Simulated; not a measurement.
# HfWO6: what a guessed cell relaxes into, part 4 of 4

Where does this trial cell of HfWO6 go when cell and atoms are let free?

DFT PBE, scalar-relativistic, plane waves, PAW. Earlier steps stand in the parts before.

## 5. Final relaxation

The end of the coarse run is made exact in the group found at a tolerance of 0.06 Å and reduced to its primitive cell.

The input, input.yaml:

```yaml
crystal:
  lattice:
    - [5.5679245277, 0.0, 0.0]
    - [-2.7839622638, 4.8219640873, 0.0]
    - [0.0, 0.0, 9.381480526]
  atoms:
    - { symbol: Hf, position: [0.6666666667, 0.3333333333, 0.75] }
    - { symbol: Hf, position: [0.3333333333, 0.6666666667, 0.25] }
    - { symbol: W, position: [0.0, 0.0, 0.0] }
    - { symbol: W, position: [0.0, 0.0, 0.5] }
    - { symbol: O, position: [0.3252673494, 0.1626336747, 0.883486369], spin: 0.35 }
    - { symbol: O, position: [0.8373663253, 0.1626336747, 0.883486369], spin: 0.35 }
    - { symbol: O, position: [0.8373663253, 0.6747326506, 0.883486369], spin: 0.35 }
    - { symbol: O, position: [0.3252673494, 0.1626336747, 0.616513631], spin: 0.35 }
    - { symbol: O, position: [0.8373663253, 0.1626336747, 0.616513631], spin: 0.35 }
    - { symbol: O, position: [0.8373663253, 0.6747326506, 0.616513631], spin: 0.35 }
    - { symbol: O, position: [0.1626336747, 0.3252673494, 0.116513631], spin: 0.35 }
    - { symbol: O, position: [0.1626336747, 0.8373663253, 0.116513631], spin: 0.35 }
    - { symbol: O, position: [0.6747326506, 0.8373663253, 0.116513631], spin: 0.35 }
    - { symbol: O, position: [0.1626336747, 0.3252673494, 0.383486369], spin: 0.35 }
    - { symbol: O, position: [0.1626336747, 0.8373663253, 0.383486369], spin: 0.35 }
    - { symbol: O, position: [0.6747326506, 0.8373663253, 0.383486369], spin: 0.35 }
basis:
  ecutwfc: 420
kpoints:
  mp_grid: { grid: [12, 12, 4] }
hamiltonian:
  xc: pbe
scf:
  occupations: { method: gaussian, width: 0.1 }
output:
  forces: true
  stress: true
  eigenvalues: true
  populations: true
  write_density: true
  write_potential: true
  elf: true
  volumetric_format: npy
magnetization:
  spin_polarized: true
relax:
  adjacent_minimum: "off"
  f_tol: 0.01
  max_steps: 80
  cell: { stress_tol: 0.05 }
```

The run is started by

```bash
dft run input.yaml --threads 1 --pin off --max-ram 2560MiB --backend cpu --events-out ev --progress --plain --runs-dir out
```

Output:

```text
Warning: RAYON_NUM_THREADS=1 ignored (pool sized by the plan → 1); use --threads N
[... 10 set-up lines as earlier in the session ...]
Crystal: 16 atoms, lattice volume = 251.877 Å³
Basis set: ecut = 420 eV, 4915 PW (Γ), exchange–correlation on 80×80×128 points (8 copies of the dense FFT grid, shifted against one another)
Bands: 95, of which v1, the nominal top of the filled ones, is band 76 counted from 1 (75 counted from 0)
[... 2 set-up lines as earlier in the session ...]
Magnetic group: BNS 194.263 (UNI 1493), of the structure as read, at distance tolerance 6.3e-5 Å
k-points: 57 of 576
[... 8 set-up lines as earlier in the session ...]
Starting moments: Σ|m| = 4.2 μB on 12 of 16 sites
[... 2 set-up lines as earlier in the session ...]
SCF iter   1: F=—  HF=-59037.806929 eV  |F-HF|=—  |Δ(HF+E_count)|=         —  Δρ=7.57e-2 (↑7.25e-2 ↓7.57e-2)  dr2=1.56e2  dr2_m=1.87e-1  M=2.558 μB ∫|m|=3.384 μB  β_m=0.30  ethr=3.10e-3  ⟨swp⟩=5.2  Hψ=40719  notcnv=0  defer=114
Mixer restart at iter 1: flushing history
preconditioner: auto → none  [metal: Δε(μ)=0.005 eV  Ē_g=13.896 eV  σ=0.100 eV  W_gap=0.03  n_scr=66 (ndim 8)  ℏωp=25.6 eV  f_vac=0.189  D(μ)=8.91/eV (n_scr^D=66)  sad-step TF]
SCF iter   2: F=—  HF=-59019.035717 eV  |F-HF|=—  |Δ(HF+E_count)|=    1.88e1  Δρ=4.17e-2 (↑3.83e-2 ↓4.17e-2)  dr2=4.62e1  dr2_m=9.31e-2  M=2.583 μB ∫|m|=3.314 μB  β_m=0.43  ethr=3.10e-3  ⟨swp⟩=3.0  Hψ=22816  notcnv=0  defer=1263
SCF iter   3: F=—  HF=-59023.524970 eV  |F-HF|=—  |Δ(HF+E_count)|=    4.49e0  Δρ=1.57e-2 (↑1.47e-2 ↓1.57e-2)  dr2=2.63e0  dr2_m=1.54e-2  M=2.677 μB ∫|m|=3.289 μB  β_m=0.40  ethr=3.10e-3  ⟨swp⟩=4.0  Hψ=25735  notcnv=0  defer=1263
SCF iter   4: F=—  HF=-59022.998394 eV  |F-HF|=—  |Δ(HF+E_count)|=   5.27e-1  Δρ=8.30e-3 (↑7.33e-3 ↓8.30e-3)  dr2=6.72e-1  dr2_m=9.37e-3  M=2.745 μB ∫|m|=3.303 μB  β_m=0.43  ethr=1.73e-3  ⟨swp⟩=3.1  Hψ=22558  notcnv=0  defer=1254
SCF iter   5: F=—  HF=-59024.652788 eV  |F-HF|=—  |Δ(HF+E_count)|=    1.65e0  Δρ=4.11e-3 (↑3.72e-3 ↓4.11e-3)  dr2=7.73e-2  dr2_m=4.59e-3  M=2.831 μB ∫|m|=3.376 μB  β_m=0.60  ethr=4.42e-4  ⟨swp⟩=2.0  Hψ=20208  notcnv=0  defer=1254
SCF iter   6: F=—  HF=-59025.092360 eV  |F-HF|=—  |Δ(HF+E_count)|=         —  Δρ=5.42e-3 (↑5.42e-3 ↓2.75e-3)  dr2=5.98e-2  dr2_m=3.13e-2  M=3.327 μB ∫|m|=3.904 μB  β_m=0.60  ethr=5.09e-5  ⟨swp⟩=2.0  Hψ=20253  notcnv=0  defer=1254
SCF iter   7: F=—  HF=-59025.169044 eV  |F-HF|=—  |Δ(HF+E_count)|=   7.67e-2  Δρ=4.15e-3 (↑4.15e-3 ↓3.01e-3)  dr2=1.40e-2  dr2_m=2.84e-2  M=3.605 μB ∫|m|=4.231 μB  β_m=0.42  ethr=3.93e-5  ⟨swp⟩=2.0  Hψ=18586  notcnv=0  defer=1254
SCF iter   8: F=—  HF=-59025.173404 eV  |F-HF|=—  |Δ(HF+E_count)|=   4.36e-3  Δρ=1.77e-3 (↑1.77e-3 ↓1.40e-3)  dr2=1.08e-3  dr2_m=5.56e-3  M=3.836 μB ∫|m|=4.552 μB  β_m=0.68  ethr=9.23e-6  ⟨swp⟩=2.0  Hψ=16713  notcnv=0  defer=1254
SCF iter   9: F=—  HF=-59025.175992 eV  |F-HF|=—  |Δ(HF+E_count)|=   2.59e-3  Δρ=1.22e-3 (↑1.22e-3 ↓9.73e-4)  dr2=1.86e-3  dr2_m=2.63e-3  M=3.935 μB ∫|m|=4.738 μB  β_m=0.84  ethr=7.13e-7  ⟨swp⟩=2.5  Hψ=22436  notcnv=0  defer=1254
SCF iter  10: F=—  HF=-59025.175119 eV  |F-HF|=—  |Δ(HF+E_count)|=   8.73e-4  Δρ=1.78e-4 (↑1.78e-4 ↓1.15e-4)  dr2=2.72e-4  dr2_m=2.84e-5  M=3.914 μB ∫|m|=4.695 μB  β_m=0.87  ethr=7.13e-7  ⟨swp⟩=2.0  Hψ=17918  notcnv=0  defer=1254
SCF iter  11: F=—  HF=-59025.175063 eV  |F-HF|=—  |Δ(HF+E_count)|=   5.57e-5  Δρ=7.34e-5 (↑7.34e-5 ↓5.46e-5)  dr2=3.61e-5  dr2_m=5.23e-6  M=3.913 μB ∫|m|=4.693 μB  β_m=0.85  ethr=1.79e-7  ⟨swp⟩=2.3  Hψ=15665  notcnv=0  defer=1254
SCF iter  12: F=—  HF=-59025.175311 eV  |F-HF|=—  |Δ(HF+E_count)|=   2.48e-4  Δρ=3.35e-5 (↑2.40e-5 ↓3.35e-5)  dr2=1.28e-6  dr2_m=1.69e-6  M=3.911 μB ∫|m|=4.690 μB  β_m=0.88  ethr=2.38e-8  ⟨swp⟩=2.0  Hψ=17622  notcnv=0  defer=1254
SCF iter  13: F=—  HF=-59025.175311 eV  |F-HF|=—  |Δ(HF+E_count)|=   3.51e-7  Δρ=1.09e-5 (↑1.09e-5 ↓7.49e-6)  dr2=2.69e-7  dr2_m=1.70e-7  M=3.912 μB ∫|m|=4.691 μB  β_m=0.71  ethr=8.42e-10  ⟨swp⟩=2.0  Hψ=19060  notcnv=0  defer=1254
SCF iter  14: F=—  HF=-59025.175311 eV  |F-HF|=—  |Δ(HF+E_count)|=   9.45e-8  Δρ=1.40e-6 (↑1.34e-6 ↓1.40e-6)  dr2=7.46e-9  dr2_m=2.77e-9  M=3.912 μB ∫|m|=4.691 μB  β_m=0.68  ethr=1.77e-10  ⟨swp⟩=2.0  Hψ=17011  notcnv=0  defer=1254
SCF iter  15: F=-59025.175311 eV  HF=-59025.175311 eV  |F-HF|=2.49e-9  |Δ(HF+E_count)|=   2.25e-9  Δρ=1.02e-6 (↑1.02e-6 ↓3.87e-7)  dr2=3.14e-9  dr2_m=7.00e-10  M=3.912 μB ∫|m|=4.691 μB  ethr=4.91e-12  ⟨swp⟩=14.7  Hψ=81044  notcnv=0
SCF 1 converged in 15 iterations: F = -59025.175311 eV  dr2 = 3.14e-9
relax step   1: F+E_penalty+E_count = -59025.17531094 eV  Δ(F+E_penalty+E_count) = +0.000e0 eV  max|allowed force component| = 4.616e-2 eV/Å  Δτ_max = 0.0000 Å  P = +0.006 GPa  Ω = 251.877 Å³  (15 SCF iters, dr2 threshold 1.00e-7 eV, accepted)
[... 15 lines left out ...]
relax step   2: F+E_penalty+E_count = -59025.18238671 eV  Δ(F+E_penalty+E_count) = -7.076e-3 eV  max|allowed force component| = 1.821e-2 eV/Å  Δτ_max = 0.0042 Å  P = -0.001 GPa  Ω = 251.743 Å³  energy of the carried Pulay correction = +4.944e-4 eV  (7 SCF iters, dr2 threshold 9.01e-7 eV, accepted)
[... 11 lines left out ...]
relax step   3: F+E_penalty+E_count = -59025.18287968 eV  Δ(F+E_penalty+E_count) = -4.930e-4 eV  max|allowed force component| = 3.578e-3 eV/Å  Δτ_max = 0.0021 Å  P = +0.002 GPa  Ω = 251.713 Å³  energy of the carried Pulay correction = +6.043e-4 eV  (7 SCF iters, dr2 threshold 3.24e-8 eV, accepted)
[... 10 lines left out ...]
relax step   4: F+E_penalty+E_count = -59025.18277855 eV  Δ(F+E_penalty+E_count) = +1.011e-4 eV  max|allowed force component| = 3.192e-3 eV/Å  Δτ_max = 0.0000 Å  P = +0.001 GPa  Ω = 251.713 Å³  stress off target by 7.14e-2 GPa  SCF on the basis re-selected at this cell (its energy is not comparable with the rows above)  (6 SCF iters)
[... 12 lines left out ...]
relax step   5: F+E_penalty+E_count = -59025.18299079 eV  Δ(F+E_penalty+E_count) = -2.122e-4 eV  max|allowed force component| = 2.175e-3 eV/Å  Δτ_max = 0.0002 Å  P = -0.000 GPa  Ω = 251.684 Å³  energy of the carried Pulay correction = +1.400e-4 eV  (7 SCF iters, dr2 threshold 1.28e-8 eV, accepted)
[... 9 lines left out ...]
relax step   6: F+E_penalty+E_count = -59025.18296059 eV  Δ(F+E_penalty+E_count) = +3.021e-5 eV  max|allowed force component| = 2.218e-3 eV/Å  Δτ_max = 0.0000 Å  P = -0.001 GPa  Ω = 251.684 Å³  stress off target by 5.98e-3 GPa  SCF on the basis re-selected at this cell (its energy is not comparable with the rows above)  (5 SCF iters)
basis re-selected at this cell: Δ(F+E_penalty+E_count) = +3.021e-5 eV, ΔP = -0.001 GPa vs the last step (what re-selecting the basis moved, of the pressure what is left beyond the Pulay correction that the steps carried, after the strain that the cell walked since its last selection, with what the two solves' SCF thresholds leave and, on support functions, any second-order correction that the steps lacked; it is no measure of the basis error at this ecutwfc). This SCF's stress stands 5.98e-3 GPa from its target on what of the cell is left free (relax.cell.stress_tol is 5.00e-2 GPa) and its largest allowed force component is 2.22e-3 eV/Å (relax.f_tol is 1.00e-2 eV/Å): within both
SCF converged after 5 iterations
Magnetization: 3.8660 μB (77.9330 up, 74.0670 down)
Absolute magnetization: 4.6444 μB (∫|ρ↑−ρ↓|, with the PAW one-centre terms)
Spin contamination: 0.0295 ħ² per cell (⟨S²⟩ above its minimum at these occupations)
Per-site moments (μB) at R_I (Å): [(-0.019078008584876727, 0.853788153482094), (-0.019078008584876665, 0.8537881534820945), (-0.06438673181339229, 0.7881168633170837), (-0.06438673181339234, 0.7881168633170836), (0.3100064310829089, 0.7881168633170842), (0.310006431082909, 0.7881168633170846), (0.3100064310829087, 0.788116863317084), (0.310006431082909, 0.7881168633170842), (0.3100064310829089, 0.7881168633170846), (0.3100064310829089, 0.788116863317084), (0.31000643108290876, 0.7881168633170841), (0.3100064310829088, 0.7881168633170842), (0.310006431082909, 0.7881168633170837), (0.31000643108290876, 0.788116863317084), (0.31000643108290865, 0.7881168633170842), (0.31000643108290893, 0.7881168633170836)]
Free energy (F): -59025.182961 eV
Harris-Foulkes:  -59025.182961 eV  (|F-HF|=7.28e-12)
Internal energy: -59025.139524 eV  (E = F + TS)
E sigma→0 (E₀):  -59025.161242 eV
Entropy (-TS):   -0.043436 eV (-2.715 meV/atom)
Fermi energy:    5.034945 eV
--- Per-component energies (eV) ---
  E_band       = -1432.457529
  E_kinetic    = 3808.273541
  E_local      = -24109.498468  (includes V_loc(G=0)·N_el)
  E_nonlocal   = -1912.834277
  E_hartree    = 10360.057981
  E_xc         = -2003.113883
  E_vxc        = -2117.076703  (∫ρ·V_xc dr)
  E_paw        = -32870.469181  (= ΣΔE_a)
  E_vpaw       = 2178.533738  (= ΣTr[D̂ρ^β])
  E_aug_tail   = 0.028838  (compensation charges beyond the density's cutoff)
  E_ewald      = -12297.584075
  E_smearing   = -0.043436  (= −TS)
  E_closure    = 0.000000  (closes the sum)
  Σ components = -59025.182961   (vs F -59025.182961, Δ=0.00e0)
--- Forces (eV/Å), atoms counted from 1 ---
  atom   1  Hf     0.00000000    -0.00000000     0.00000000
  atom   2  Hf    -0.00000000     0.00000000     0.00000000
  atom   3  W      0.00000000     0.00000000    -0.00000000
  atom   4  W      0.00000000    -0.00000000     0.00000000
  atom   5  O      0.00066212     0.00038227     0.00221840
  atom   6  O     -0.00066212     0.00038227     0.00221840
  atom   7  O     -0.00000000    -0.00076455     0.00221840
  atom   8  O      0.00066212     0.00038227    -0.00221840
  atom   9  O     -0.00066212     0.00038227    -0.00221840
  atom  10  O     -0.00000000    -0.00076455    -0.00221840
  atom  11  O      0.00000000     0.00076455    -0.00221840
  atom  12  O      0.00066212    -0.00038227    -0.00221840
  atom  13  O     -0.00066212    -0.00038227    -0.00221840
  atom  14  O      0.00000000     0.00076455     0.00221840
  atom  15  O      0.00066212    -0.00038227     0.00221840
  atom  16  O     -0.00066212    -0.00038227     0.00221840
  max |Σ_I F_I| component: 6.61e-18 eV/Å
--- Stress (GPa, compression-positive) ---
        0.001514      -0.000000       0.000000
       -0.000000       0.001514       0.000000
        0.000000       0.000000      -0.005976
  P = ⅓ Tr σ = -0.0010 GPa (-0.010 kbar)
--- Band table (eV; the first three rows and the last of 114) ---
  k-point 0 ↑: bands = ["-69.2125", "-69.2125", "-55.1476", "-55.1476", "-33.4525", "-33.4525", "-33.4523", "-33.4523", "-33.4288", "-33.4275", "-23.9908", "-23.9908", "-23.9895", "-23.9895", "-23.9297", "-23.9263", "-12.8922", "-12.1716", "-11.9678", "-11.9678", "-11.9512", "-11.9512", "-11.8967", "-11.3043", "-11.3043", "-11.2798", "-11.2798", "-11.0037", "-5.0509", "-5.0413", "-5.0411", "-5.0369", "-5.0266", "-5.0266", "-5.0047", "-5.0047", "-5.0027", "-5.0027", "-5.0009", "-4.9962", "-4.9962", "-4.9909", "-0.3773", "-0.1813", "-0.1813", "0.0583", "0.0583", "0.1728", "0.8489", "0.8489", "1.0198", "1.2385", "1.3279", "1.3279", "1.6972", "1.7360", "1.7360", "2.0574", "2.1083", "2.1083", "2.5918", "2.6795", "2.6795", "3.9069", "3.9069", "3.9947", "3.9947", "4.0554", "4.1131", "4.1131", "4.2813", "4.2813", "4.3138", "4.4536", "4.6326", "4.9268", "4.9788", "4.9788", "7.6075", "7.9992", "7.9992", "8.8197", "8.8197", "8.9360", "10.8634", "10.9415", "11.9456", "11.9456", "11.9996", "11.9996", "12.2813", "12.2813", "12.4018", "12.7652", "13.9410"]
[... 3 lines left out ...]
--- Relaxed structure (4 steps of the walk, 4 accepted, 2 SCFs on fresh bases) ---
  F+E_penalty+E_count = -59025.18296059 eV   max|allowed force component| = 2.218e-3 eV/Å   (the final SCF, on the basis selected at the relaxed cell)
  cell:  # Å, volume = 251.6835 Å³
    - [5.54048562248181, -2.8725407660184975e-11, 0.0]
    - [-2.7702428112160287, 4.79820129838605, 0.0]
    - [0.0, 0.0, 9.467351938953467]
  atoms:
    - { symbol: Hf, position: [0.6666666666666667, 0.33333333333333337, 0.75] }
    - { symbol: Hf, position: [0.33333333333333337, 0.6666666666666669, 0.24999999999999997] }
    - { symbol: W, position: [-1.9745830983173285e-20, -2.4735320447340117e-20, 2.7086330720619787e-21] }
    - { symbol: W, position: [-1.9745830983173285e-20, -2.4735320447340117e-20, 0.49999999999999994] }
    - { symbol: O, position: [0.32591498390104856, 0.16295749195052434, 0.884058661964416] }
    - { symbol: O, position: [0.8370425080494756, 0.16295749195052434, 0.884058661964416] }
    - { symbol: O, position: [0.8370425080494759, 0.6740850160989516, 0.884058661964416] }
    - { symbol: O, position: [0.32591498390104856, 0.16295749195052434, 0.6159413380355839] }
    - { symbol: O, position: [0.8370425080494756, 0.16295749195052434, 0.6159413380355839] }
    - { symbol: O, position: [0.8370425080494759, 0.6740850160989516, 0.6159413380355839] }
    - { symbol: O, position: [0.1629574919505243, 0.3259149839010486, 0.11594133803558394] }
    - { symbol: O, position: [0.1629574919505245, 0.8370425080494759, 0.11594133803558394] }
    - { symbol: O, position: [0.6740850160989516, 0.8370425080494759, 0.11594133803558394] }
    - { symbol: O, position: [0.1629574919505243, 0.3259149839010486, 0.384058661964416] }
    - { symbol: O, position: [0.1629574919505245, 0.8370425080494759, 0.384058661964416] }
    - { symbol: O, position: [0.6740850160989516, 0.8370425080494759, 0.384058661964416] }
--- Löwdin populations: 16 sites ---
  site symbol       q [e]    m [muB]
     0     Hf     24.4697    -0.0812
     1     Hf     24.4697    -0.0812
     2      W     12.1106    -0.1719
     3      W     12.1106    -0.1719
     4      O      6.5266     0.3665
     5      O      6.5266     0.3665
     6      O      6.5266     0.3665
     7      O      6.5266     0.3665
     8      O      6.5266     0.3665
     9      O      6.5266     0.3665
    10      O      6.5266     0.3665
    11      O      6.5266     0.3665
    12      O      6.5266     0.3665
    13      O      6.5266     0.3665
    14      O      6.5266     0.3665
    15      O      6.5266     0.3665
  spilling = 0.003424 (of n_electrons = 152.000000)
```

It took 21 min on 1 thread of Arm Neoverse V2, shared host; peak memory 1.9 GiB.

The steps of the relaxation:

| step | E - E(step 1) (eV/cell) | largest force component (eV/Å) | pressure (GPa) | volume (Å³) |
| --- | --- | --- | --- | --- |
| 1 | 0.0000 | 0.0462 | 0.01 | 251.88 |
| 2 | -0.0071 | 0.0182 | 0.00 | 251.74 |
| 3 | -0.0076 | 0.0036 | 0.00 | 251.71 |
| 4 | -0.0075 | 0.0032 | 0.00 | 251.71 |
| 5 | -0.0077 | 0.0022 | 0.00 | 251.68 |
| 6 | -0.0076 | 0.0022 | 0.00 | 251.68 |

Step 1 is the start. Steps 4, 6 each repeat the geometry before them on a plane-wave basis chosen anew, so the energy can jump there without any move.

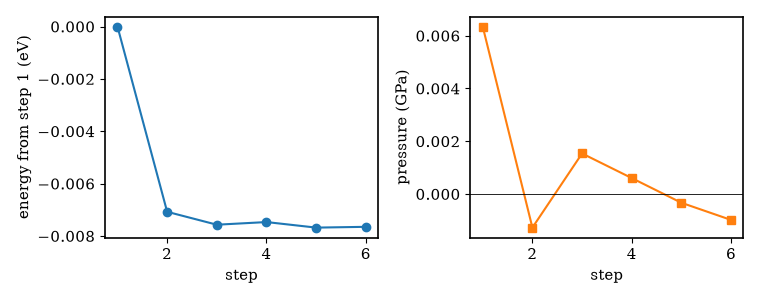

Energy and pressure along the relaxation.

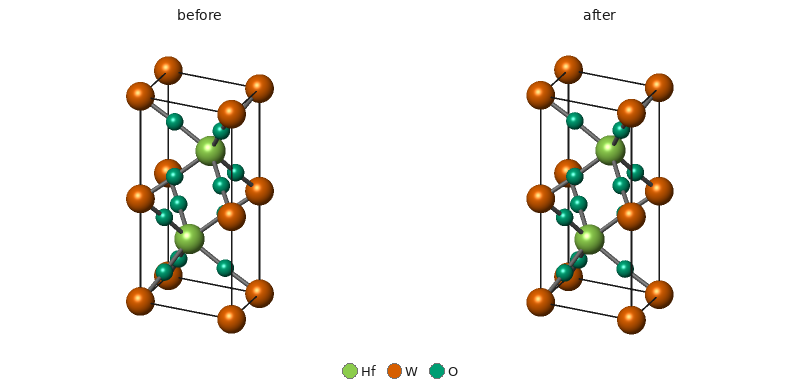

Before and after, at one scale.

|  | before | after | change |
| --- | --- | --- | --- |
| a (Å) | 5.568 | 5.540 | -0.5 % |
| b (Å) | 5.568 | 5.540 | -0.5 % |
| c (Å) | 9.381 | 9.467 | +0.9 % |
| volume (Å³/atom) | 15.74 | 15.73 | -0.1 % |
| shortest distance (Å) | 1.912 | 1.911 | -0.1 % |
| space group (0.01 Å) | P6_3/mmc | P6_3/mmc | same |

The run keeps the 24 symmetry operations of the start, so it could not have lowered the symmetry.

Per atom:

```
atom  moment in the atom's sphere (μB)  Löwdin electrons
 Hf1                             -0.02             24.47
 Hf2                             -0.02             24.47
  W3                             -0.06             12.11
  W4                             -0.06             12.11
  O5                              0.31              6.53
  O6                              0.31              6.53
  O7                              0.31              6.53
  O8                              0.31              6.53
  O9                              0.31              6.53
 O10                              0.31              6.53
 O11                              0.31              6.53
 O12                              0.31              6.53
 O13                              0.31              6.53
 O14                              0.31              6.53
 O15                              0.31              6.53
 O16                              0.31              6.53
```

The Löwdin counts miss 0.52 of the 152 electrons, which the atomic orbitals do not span, so they are no charges.

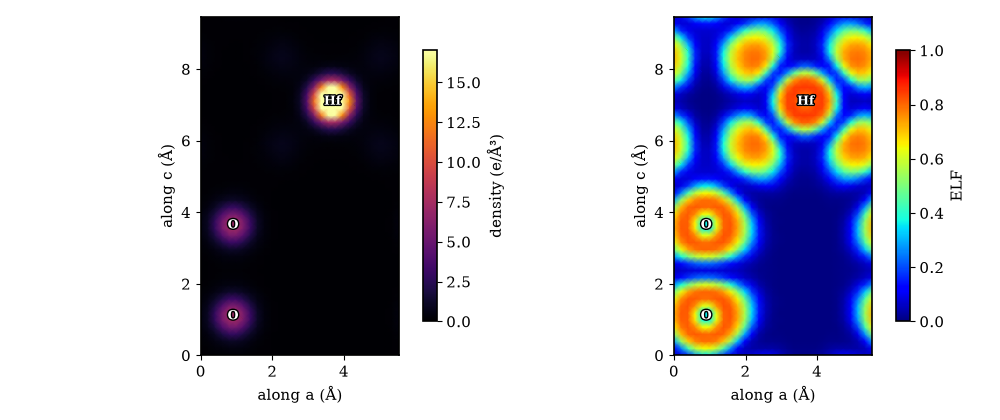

Density (left) and ELF (right) in a lattice plane of the grid's cell (edges 5.54 and 9.47 Å, at 0.326 of the third edge), which holds Hf and O. Only atoms in the plane are labelled; the density scale stops at 17.01 e/Å³. Both are smooth fields of the valence electrons: close to the nuclei they are not physical.

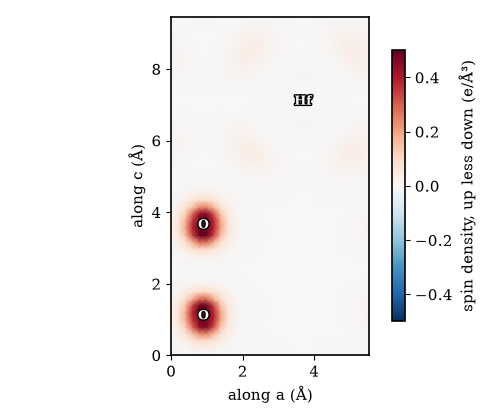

Spin density in a lattice plane of the grid's cell (edges 5.54 and 9.47 Å, at 0.326 of the third edge), which holds Hf and O.

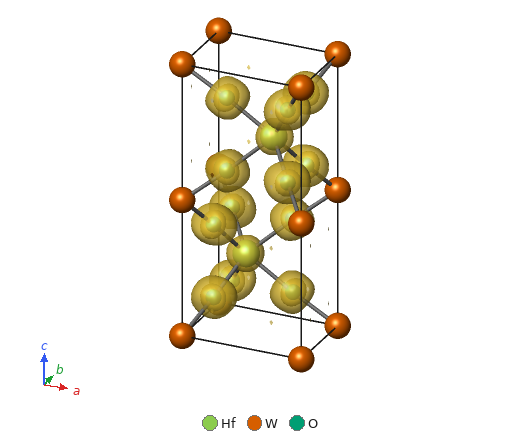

Surface of ELF = 0.78, drawn in one cell.

Maxima of ELF outside the ion cores: 0.85 in the shell around O, 0.6 Å from O; 0.84 beside O, off the lines to its neighbours, 0.7 Å from O.

## 6. Results

This closing draws on all 4 parts. Changes of volume or cell count from the first structure of part 1.

| quantity | value |
| --- | --- |
| symmetry at the end (tolerance 0.05 Å) | space group P6_3/mmc (No. 194) |
| conventional cell | a = 5.540 Å, b = 5.540 Å, c = 9.467 Å, α = 90.00°, β = 90.00°, γ = 120.00° |
| volume | 15.73 Å³/atom |
| energy over the elements (uncorrected; H, N, O, F and Cl as molecules) | -2.07 eV/atom |
| gap on the mesh | none (metal) |
| total moment | 3.87 μB/cell |

In words: The space group P6_3/mmc (No. 194) is kept, and the volume per atom shrinks by 39.8 % from the first guess. A negative formation energy is needed for stability but isn't enough; other structures and compounds were not set against it here. No finished test with a distortion of lower symmetry is shown, so the end may be a saddle point. Spin-orbit coupling is left out for Hf, W. Other magnetic orders were not searched.
